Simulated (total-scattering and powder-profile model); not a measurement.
# RbBi₂: G(r) from the crystal structure

RbBi₂, cubic, space group Fd3̄m (No. 227), with a = 9.603 Å (computed by DFT). The reduced pair distribution function G(r) below was computed from this structure for X-rays, with data up to Q = 25 Å⁻¹.

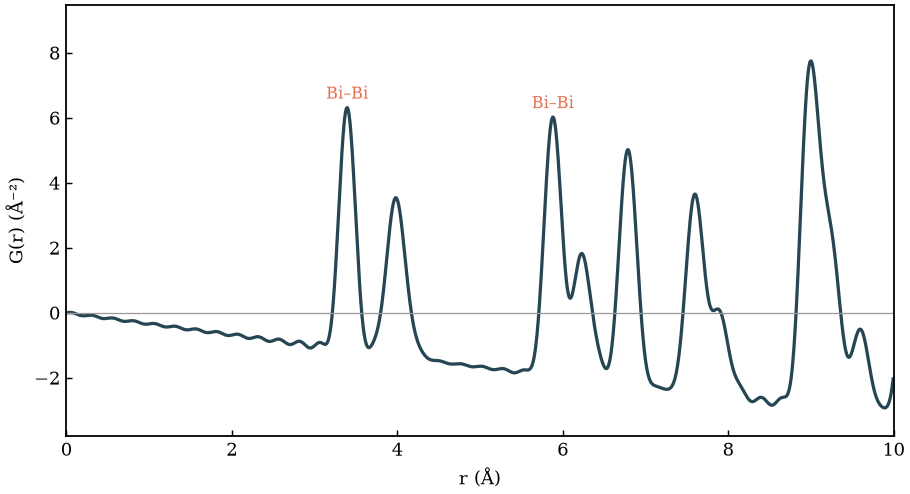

Bi–Bi pairs make the first peak, at 3.39 Å. In the structure Bi has six Bi neighbours at 3.40 Å. Next come Rb–Bi pairs at 3.98 Å. With X-rays a pair counts by the product of its electrons: Bi–Bi weighs 5.0 times as much as Rb–Rb. Below the first distance there are no pairs, so G(r) falls along −4πρ₀r, here with ρ₀ = 0.027 atoms/Å³; the ripples on that line and between the peaks come from the cut at Q = 25 Å⁻¹.
